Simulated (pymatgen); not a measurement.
# Diffraction lines of LuInPd

LuInPd in the hexagonal space group P6̄2m, a = 7.623 Å and c = 3.709 Å (computed by DFT). This is a computed pattern, not a measured one: kinematic neutron intensities for neutrons of 1.1545 Å from 1° to 45°, with the atoms at rest, nuclear scattering alone. Lines under 2 % of the strongest are left out.

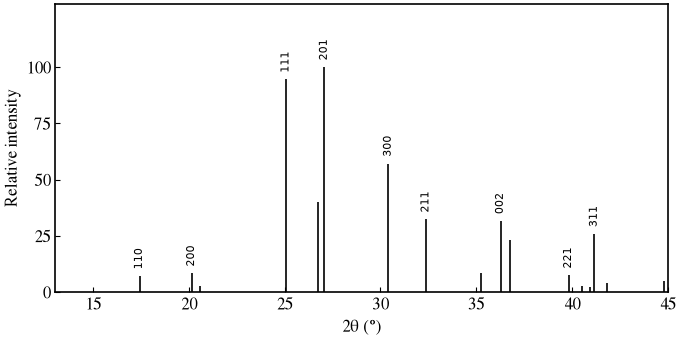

The strongest line is (201) at 2θ = 27.08°, which by Bragg's law belongs to a spacing of 2.466 Å. The next strongest, (111) at 25.08°, reaches 95 % of it. Eight lines reach a fifth of the strongest: (111), (210), (201), (300), (211), (002), (310) and (311). Towards low angles the pattern ends with (110) at 17.42°, from planes 3.811 Å apart.

The nine strongest lines:

| 2θ (°) | d (Å) | hkl | planes | relative intensity |
| --- | --- | --- | --- | --- |
| 25.08 | 2.658 | 111 | 12 | 95 |
| 26.75 | 2.495 | 210 | 12 | 40 |
| 27.08 | 2.466 | 201 | 12 | 100 |
| 30.42 | 2.200 | 300 | 6 | 57 |
| 32.38 | 2.070 | 211 | 24 | 32 |
| 35.27 | 1.906 | 220 | 6 | 8 |
| 36.27 | 1.855 | 002 | 2 | 32 |
| 36.76 | 1.831 | 310 | 12 | 23 |
| 41.17 | 1.642 | 311 | 24 | 26 |

Cost of the run (pymatgen, neutron powder pattern, LuInPd): 1.3 s of wall time on 1 thread of Arm Neoverse V2, shared host.
